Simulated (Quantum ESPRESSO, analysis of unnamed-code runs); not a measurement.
## TaAlO4 (C2/m):H_i (+1), modes by finite differences (Quantum ESPRESSO)

Aim: the highest vibrational modes at H_i in TaAlO4 (C2/m), charge +1, from forces under small displacements. Model: a cell of 48 host atoms with 1 H put in.

Program: Quantum ESPRESSO 7.5. Level of theory: Quantum ESPRESSO plane-wave DFT, LDA-PW92, JTH 2.0 LDA potentials; relaxation and finite-displacement force constants of a defect supercell. Results are calculated unless marked as measured.

## 1. The structure

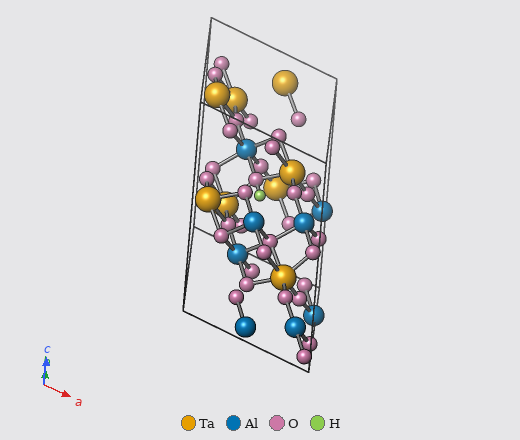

The cell as given, slightly off an axis (tantalum orange, aluminium blue, oxygen pink, hydrogen green).

The cell holds 49 atoms: 8 Ta, 8 Al, 32 O and 1 H. Cell: a = 7.401 Å, b = 11.764 Å, c = 12.584 Å, α = 35.2°, β = 95.8°, γ = 78.5°. It derives from TaAlO4. Nearest the centre at fractional (0.326, 0.888, 0.174): H49 at 0.03 Å, O17 at 0.98 Å, Ta2 at 1.94 Å, Ta3 at 1.96 Å, O30 at 2.31 Å, O31 at 2.33 Å, O39 at 2.68 Å, O38 at 2.70 Å. The cell carries charge +1.

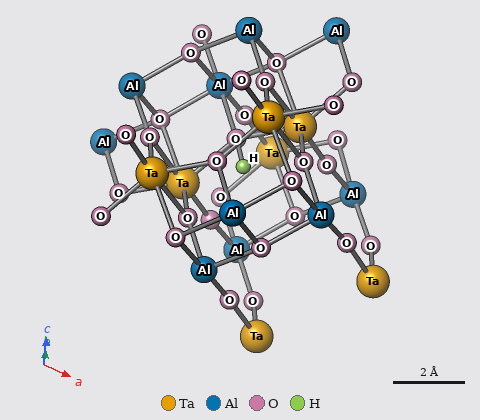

The atoms within 5 Å of the centre.

The host's cell was relaxed beforehand at this level; the supercell's shortest repeat is 7.4 Å, and it is sampled at the zone centre.

## 2. Relaxation

Harmonic modes want a structure without forces; the start is slightly displaced and has no symmetry.

pw.in reads:

```
&CONTROL
  calculation = 'relax'
  prefix = 'pwscf'
  outdir = './tmp'
  pseudo_dir = './pseudo'
  tprnfor = .true.
  disk_io = 'low'
  nstep = 90
  forc_conv_thr = 0.00047
  etot_conv_thr = 0.0001
/
&SYSTEM
  ibrav = 0
  nat = 49
  ntyp = 4
  ecutwfc = 40
  ecutrho = 240
  nbnd = 168
  occupations = 'smearing'
  smearing = 'fd'
  degauss = 0.00073499
  tot_charge = 1
  nosym = .true.
/
&ELECTRONS
  conv_thr = 5d-08
  electron_maxstep = 100
  mixing_beta = 0.5
/
&IONS
  ion_dynamics = 'bfgs'
/
ATOMIC_SPECIES
Ta   180.9479 Ta.LDA_PW-JTH.UPF
Al    26.9815 Al.LDA_PW-JTH.UPF
O     15.9990 O.LDA_PW-JTH.UPF
H      1.0080 H.LDA_PW-JTH.UPF
CELL_PARAMETERS angstrom
  -1.9460938049    3.7402084010    6.0832141239
  10.0687904665    0.0000000000    6.0839235987
  12.0148842714    3.7402084010    0.0007094748
ATOMIC_POSITIONS angstrom
Ta     6.8296744886    1.8745853836    1.4057401968
Ta    12.8237392944    3.7333883393    1.3953323037
Ta    10.8919065212    3.7603116297    7.4860380282
Ta    16.8891393793    5.6176602323    7.4991291685
Ta     3.2407156440    1.8561471799    4.6736325568
Ta     9.2570061139    3.7200451828    4.6675618351
Ta     7.2719644200    3.7208653349   10.7300141699
Ta    13.3043985298    5.5913009043   10.7620638983
Al     6.8259497224    1.8673002364    4.9578194908
Al    12.8229601984    3.7394808869    4.9976252587
Al     0.7932042839    3.7330421019    4.9805383629
Al     6.8114658975    5.6262260809    4.9834578663
Al    13.3134946514    1.8833700485    7.1635223045
Al    19.3197490834    3.7418653632    7.1735877750
Al     7.2881645038    3.7413505045    7.1923039249
Al    13.2907753068    5.6232033419    7.1740666214
O     11.3728629510    1.9001104487    7.3227617742
O     17.3719378091    3.7413261445    7.3203329596
O      5.3722111393    3.7504520550    7.3099753813
O     11.3924937203    5.6318904404    7.3011929447
O      8.7581430053    1.8631545869    4.8584283452
O     14.7447301439    3.7315188771    4.8539311168
O      2.7611352485    3.7573867312    4.8363116647
O      8.7431762907    5.6200161529    4.8266330223
O      5.0123424816    1.8686448966    5.2909984381
O     11.0370732239    3.7353001997    5.2669693124
O      9.0768854294    3.7630613420   11.3492917006
O     15.0835252903    5.6156014376   11.3542552555
O      5.0465411735    1.8533931934    0.8116075633
O     11.0502888543    3.7577003177    0.8219314503
O      9.1104866135    3.7502341164    6.8902512034
O     15.1340727988    5.6102316082    6.9044547194
O      3.3701137471    1.8753044013    2.8537205527
O      9.3663893473    3.7356412479    2.8658994378
O      7.4532862685    3.7738797504    8.9501366281
O     13.4489084585    5.6133936608    8.9703624126
O      6.6766672298    1.8670152456    3.2154169286
O     12.6945540710    3.7247032636    3.2040470019
O     10.7411909543    3.7243911317    9.2923464321
O     16.7352344401    5.6248936022    9.2916947717
O     13.1952249312    1.8612387752    5.2160232467
O     19.1713612753    3.7232372890    5.2235997284
O      7.1545146926    3.7529075289    5.1912562095
O     13.2052364115    5.5976301461    5.2294872603
O      6.9456598672    1.8470516764    6.9687820347
O     12.9727633422    3.7392213275    6.9462907968
O      0.9338554589    3.7255811162    6.9661688675
O      6.9355522201    5.6095447454    6.9381453574
H     10.3845736471    1.8509383232    7.4076120857
K_POINTS gamma
```

The run is started by

```
> OMP_NUM_THREADS=1 mpirun -n 4 pw.x -in pw.in > pw.out
```

Output:

```text
[shortened: banners, details of potentials and solvers, and blank lines are left out]
     file Ta.LDA_PW-JTH.UPF: wavefunction(s)  5S 6S 5P 6P 5D 0D renormalized
     file Al.LDA_PW-JTH.UPF: wavefunction(s)  3S 0S 3P 0P renormalized
     file O.LDA_PW-JTH.UPF: wavefunction(s)  0S 2P 0P renormalized
     file H.LDA_PW-JTH.UPF: wavefunction(s)  1S 0S 0P renormalized
     gamma-point specific algorithms are used
     one sub-group per band group will be used
     scalapack distributed-memory algorithm (size of sub-group:  2*  2 procs)
     bravais-lattice index     =            0
     lattice parameter (alat)  =      13.9868  a.u.
     unit-cell volume          =    3689.6341 (a.u.)^3
     number of atoms/cell      =           49
     number of atomic types    =            4
     number of electrons       =       320.00
     number of Kohn-Sham states=          168
     kinetic-energy cutoff     =      40.0000  Ry
     charge density cutoff     =     240.0000  Ry
     scf convergence threshold =      5.0E-08
     mixing beta               =       0.5000
     number of iterations used =            8  plain     mixing
     energy convergence thresh.=      1.0E-04
     force convergence thresh. =      4.7E-04
     Exchange-correlation= SLA PW NOGX NOGC
                           (   1   4   0   0   0   0   0)
     nstep                     =           90
     crystal axes: (cart. coord. in units of alat)
               a(1) = (  -0.262933   0.505332   0.821891 )
               a(2) = (   1.360375   0.000000   0.821987 )
               a(3) = (   1.623308   0.505332   0.000096 )
     PseudoPot. # 1 for Ta read from file:
     Ta.LDA_PW-JTH.UPF
     Pseudo is Projector augmented-wave + core cor, Zval = 13.0
     Shape of augmentation charge: SINC**2
     PseudoPot. # 2 for Al read from file:
     Al.LDA_PW-JTH.UPF
     Pseudo is Projector augmented-wave + core cor, Zval =  3.0
     Shape of augmentation charge: SINC**2
     PseudoPot. # 3 for O  read from file:
     O.LDA_PW-JTH.UPF
     Pseudo is Projector augmented-wave + core cor, Zval =  6.0
     Shape of augmentation charge: SINC**2
     PseudoPot. # 4 for H  read from file:
     H.LDA_PW-JTH.UPF
     Pseudo is Projector augmented-wave + core cor, Zval =  1.0
     Shape of augmentation charge: SINC**2
     atomic species   valence    mass     pseudopotential
     Ta               13.00   180.94790     Ta( 1.00)
     Al                3.00    26.98150     Al( 1.00)
     O                 6.00    15.99900     O ( 1.00)
     H                 1.00     1.00800     H ( 1.00)
     No symmetry found
     site n.     atom                  positions (alat units)
         1        Ta     tau(   1) = (   0.9227442   0.2532716   0.1899269  )
         2        Ta     tau(   2) = (   1.7325908   0.5044109   0.1885207  )
         3        Ta     tau(   3) = (   1.4715846   0.5080485   1.0114242  )
         4        Ta     tau(   4) = (   2.2818592   0.7589913   1.0131929  )
[...]
number of k points=     1  Fermi-Dirac smearing, width (Ry)=  0.0007
                       cart. coord. in units 2pi/alat
        k(    1) = (   0.0000000   0.0000000   0.0000000), wk =   2.0000000
     Dense  grid:   115853 G-vectors     FFT dimensions: (  72, 120, 120)
     Smooth grid:    63038 G-vectors     FFT dimensions: (  60,  90,  96)
     Check: negative core charge=   -0.000002
     starting charge     320.9781, renormalised to     320.0000
     Checking if some PAW data can be deallocated...
     Self-consistent Calculation
     iteration #  1     ecut=    40.00 Ry     beta= 0.50
     total energy              =   -7276.19628055 Ry
     estimated scf accuracy    <      16.96758525 Ry
     iteration #  2     ecut=    40.00 Ry     beta= 0.50
     total energy              =   -7280.46964212 Ry
     estimated scf accuracy    <       9.86354499 Ry
     iteration #  3     ecut=    40.00 Ry     beta= 0.50
     total energy              =   -7282.17293325 Ry
     estimated scf accuracy    <       0.40780926 Ry
[...]
[... 373 further cycles ...]
[...]
estimated scf accuracy    <          8.4E-09 Ry
     iteration #  6     ecut=    40.00 Ry     beta= 0.50
     total energy              =   -7282.37790526 Ry
     estimated scf accuracy    <          8.0E-10 Ry
     iteration #  7     ecut=    40.00 Ry     beta= 0.50
     total energy              =   -7282.37790526 Ry
     estimated scf accuracy    <          5.5E-10 Ry
     iteration #  8     ecut=    40.00 Ry     beta= 0.50
     End of self-consistent calculation
          k = 0.0000 0.0000 0.0000 (  7886 PWs)   bands (ev):
   -60.3721 -60.3698 -60.0954 -60.0536 -60.0489 -60.0469 -59.9737 -59.9630
   -27.2801 -27.1118 -27.1049 -27.0885 -26.9995 -26.9849 -26.8509 -26.8486
   -26.8484 -26.8288 -26.7577 -26.7411 -26.7345 -26.7265 -26.6943 -26.6794
   -26.6773 -26.6767 -26.6660 -26.6275 -26.6207 -26.6091 -26.5897 -26.5870
[...]
the Fermi energy is     7.3469 ev
!    total energy              =   -7282.37790526 Ry
     total all-electron energy =     -7282.377905 Ry
     estimated scf accuracy    <          1.1E-10 Ry
     smearing contrib. (-TS)   =       0.00000000 Ry
     internal energy E=F+TS    =   -7282.37790526 Ry
     The total energy is F=E-TS. E is the sum of the following terms:
     one-electron contribution =    -820.80717537 Ry
     hartree contribution      =     606.30237925 Ry
     xc contribution           =    -457.39056540 Ry
     ewald contribution        =   -1357.25378676 Ry
     one-center paw contrib.   =   -5253.22875697 Ry
     convergence has been achieved in   8 iterations
     Forces acting on atoms (cartesian axes, Ry/au):
     atom    1 type  1   force =    -0.00012767   -0.00004170    0.00053301
     atom    2 type  1   force =     0.00027242    0.00005329   -0.00005430
     atom    3 type  1   force =     0.00002535    0.00012116    0.00014148
     atom    4 type  1   force =     0.00005653    0.00001312    0.00000402
[...]
Total force =     0.001896     Total SCF correction =     0.000029
     Energy error            =      8.8E-06 Ry
     Gradient error          =      5.3E-04 Ry/Bohr
     number of scf cycles    =  47
     number of bfgs steps    =  46
     energy             old  =   -7282.3778964397 Ry
     energy             new  =   -7282.3779052606 Ry
     CASE: energy            _new < energy            _old
     new trust radius        =       0.0025460972 bohr
     new conv_thr            =       0.0000000005 Ry
ATOMIC_POSITIONS (angstrom)
Ta               6.8282881477        1.8707373001        1.4371963419
Ta              12.7825678166        3.6805446381        1.4632567577
Ta              10.8365623369        3.8004542921        7.5464825926
Ta              16.8842571954        5.6109031881        7.5187372639
[...]
Check: negative core charge=   -0.000002
     Self-consistent Calculation
     iteration #  1     ecut=    40.00 Ry     beta= 0.50
     total energy              =   -7282.37790947 Ry
     estimated scf accuracy    <       0.00000372 Ry
     iteration #  2     ecut=    40.00 Ry     beta= 0.50
     total energy              =   -7282.37790977 Ry
     estimated scf accuracy    <       0.00000042 Ry
     iteration #  3     ecut=    40.00 Ry     beta= 0.50
     total energy              =   -7282.37790984 Ry
     estimated scf accuracy    <       0.00000009 Ry
     iteration #  4     ecut=    40.00 Ry     beta= 0.50
     total energy              =   -7282.37790986 Ry
     estimated scf accuracy    <          6.5E-09 Ry
     iteration #  5     ecut=    40.00 Ry     beta= 0.50
     total energy              =   -7282.37790986 Ry
     estimated scf accuracy    <          1.9E-09 Ry
     iteration #  6     ecut=    40.00 Ry     beta= 0.50
     End of self-consistent calculation
          k = 0.0000 0.0000 0.0000 (  7886 PWs)   bands (ev):
   -60.3718 -60.3695 -60.0954 -60.0536 -60.0486 -60.0466 -59.9729 -59.9625
   -27.2799 -27.1114 -27.1045 -27.0883 -26.9992 -26.9846 -26.8510 -26.8487
   -26.8481 -26.8284 -26.7569 -26.7410 -26.7344 -26.7268 -26.6943 -26.6792
   -26.6769 -26.6768 -26.6658 -26.6274 -26.6206 -26.6085 -26.5893 -26.5862
[...]
the Fermi energy is     7.3472 ev
!    total energy              =   -7282.37790986 Ry
     total all-electron energy =     -7282.377910 Ry
     estimated scf accuracy    <          2.0E-10 Ry
     smearing contrib. (-TS)   =       0.00000000 Ry
     internal energy E=F+TS    =   -7282.37790986 Ry
     The total energy is F=E-TS. E is the sum of the following terms:
     one-electron contribution =    -820.84389870 Ry
     hartree contribution      =     606.32193530 Ry
     xc contribution           =    -457.39062299 Ry
     ewald contribution        =   -1357.23656160 Ry
     one-center paw contrib.   =   -5253.22876186 Ry
     convergence has been achieved in   6 iterations
     Forces acting on atoms (cartesian axes, Ry/au):
     atom    1 type  1   force =     0.00002480   -0.00002080   -0.00003460
     atom    2 type  1   force =     0.00002516    0.00006911    0.00011559
     atom    3 type  1   force =    -0.00000048    0.00001403    0.00007525
     atom    4 type  1   force =     0.00014486   -0.00000223   -0.00011918
[...]
Total force =     0.001484     Total SCF correction =     0.000038
     Energy error            =      4.6E-06 Ry
     Gradient error          =      4.0E-04 Ry/Bohr
     bfgs converged in  48 scf cycles and  47 bfgs steps
     (criteria: energy <  1.0E-04 Ry, force <  4.7E-04 Ry/Bohr)
     End of BFGS Geometry Optimization
     Final energy             =   -7282.3779098571 Ry
Begin final coordinates
ATOMIC_POSITIONS (angstrom)
Ta               6.8282881477        1.8707373001        1.4371963419
Ta              12.7825678166        3.6805446381        1.4632567577
Ta              10.8365623369        3.8004542921        7.5464825926
Ta              16.8842571954        5.6109031881        7.5187372639
[...]
End final coordinates
   JOB DONE.
```

Elapsed: 14 min, on 4 MPI ranks of Arm Neoverse V1, shared host; peak memory 0.86 GiB.

[end of part 1 of 2]

[Logs are printed without paths, hosts, clocks, repeated set-up lines and the standing remarks that a program may print on its own settings, such as how far it seeks lower states.]

[Hosts, paths, dates, database ids (printed as entryN), source tags and the programs' standing remarks are cut or masked in the printed files.]
